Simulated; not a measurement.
## Single-point calculation of GeS$_{2}$ (charge +1)

The run: single-point calculation of GeS$_{2}$, charge +1, multiplicity 4. Method and program: UKS LC-wPBE with omega 0.3 1/bohr/def2-TZVP.

The geometry comes from this level: r2SCAN-D4/def2-TZVP.

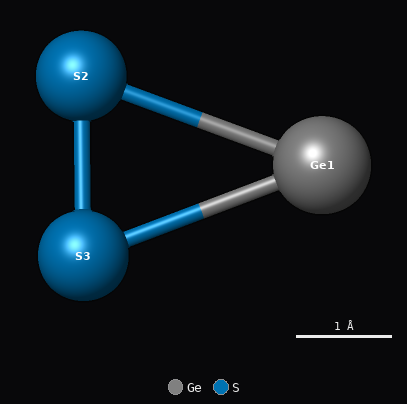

The structure as given in the input (ball-and-stick view, seen on its broad side; atoms are numbered from 1 in the order of the input). Sticks mark near contacts.

**The input**
```yaml
crystal:
  periodic: [false, false, false]
  atoms:
    - {symbol: Ge, position_ang: [-0.457797, 0.586283, -1.509969]}
    - {symbol: S, position_ang: [0.689562, 0.519476, 0.937929]}
    - {symbol: S, position_ang: [-0.231755, -1.105770, 0.572050]}
basis:
  gaussian: {orbitals: def2-TZVP, initial_orbitals: start.molden}
total_charge: 1
magnetization: {spin_polarized: true, initial_magnetization: 3}
hamiltonian: {xc: {name: LC-wPBE, parameters: {omega: 0.3/bohr}}}
scf: {omitted_lower_state_checks: [starts]}
output: {orbitals: {seedname: orbitals}}
```

Launch command:
```bash
dft run in.yaml --threads 4 --pin off --events-out ev --progress --plain --max-ram 3916MiB
```

**Log**
```
Functional definition: LC-wPBE
  name "LC-wPBE"
  cite "Vydrov & Scuseria, J. Chem. Phys. 125, 234109 (2006) doi:10.1063/1.2409292"
  cite "Heyd & Scuseria, J. Chem. Phys. 120, 7274 (2004) doi:10.1063/1.1668634"
  cite "Ernzerhof & Perdew, J. Chem. Phys. 109, 3313 (1998) doi:10.1063/1.476928"
  cite "Perdew, Burke & Ernzerhof, Phys. Rev. Lett. 77, 3865 (1996) doi:10.1103/PhysRevLett.77.3865"
  parent pbe
  parameter omega = 0.4/bohr
  exchange = pbe_x_sr(omega) + exact_x_lr(omega)
  correlation = pbe_c
  with omega = 0.3/bohr from the input
these checks for a lower state are left out or cut short: starts
880 factors; their error is unknown
151 factors; integrals over basis functions are off by at most 7.3e-5 eV
mean field evaluation 1: about -78164.8977 eV, gradient 8.8e0 eV
mean field evaluation 2: about -78164.9933 eV, gradient 1.4e-1 eV
mean field evaluation 4: about -78164.9739 eV, gradient 6.4e-4 eV
mean field evaluation 8: about -78164.9739 eV, gradient 2.7e-5 eV
mean field -78164.97387061 eV, -2872.5098076227 hartree, gradient 2.7e-5 eV, S^2 3.769748; 0 other end points of the search recorded, 0 dependent functions left out
reference -78164.97387062 eV, -2872.5098076231 hartree; 33, 30 occupied and 89, 92 virtual orbitals, 880 factors
Total energy: -78164.97387062 eV, -2872.5098076231 hartree
Checks for a lower state left out: starts
```

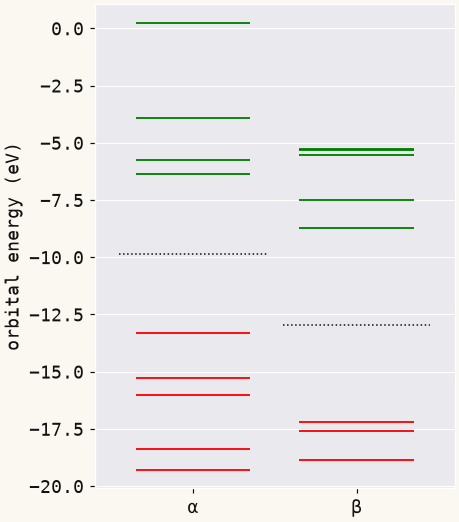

Orbital energies near the frontier for α and β spins; the dotted line parts filled from empty levels, and levels within 0.02 eV of each other stand side by side. α: highest filled −13.32 eV, lowest empty −6.37 eV, 6.95 eV apart; β: highest filled −17.19 eV, lowest empty −8.73 eV, 8.46 eV apart.

**Summary**

| quantity | value |
| --- | --- |
| outcome | converged |
| total energy | −78164.9739 eV |
| ⟨S²⟩ | 3.770 |
| SCF solution under orbital rotations | stable |
| HOMO (either spin) | −13.32 eV |
| LUMO (either spin) | −8.73 eV |
| hardware | 4 threads of Arm Neoverse V1, 23 GiB of memory available, shared host |
| wall time | 3.7 s (CPU time 14 s) |
| peak memory | 0.29 GiB |
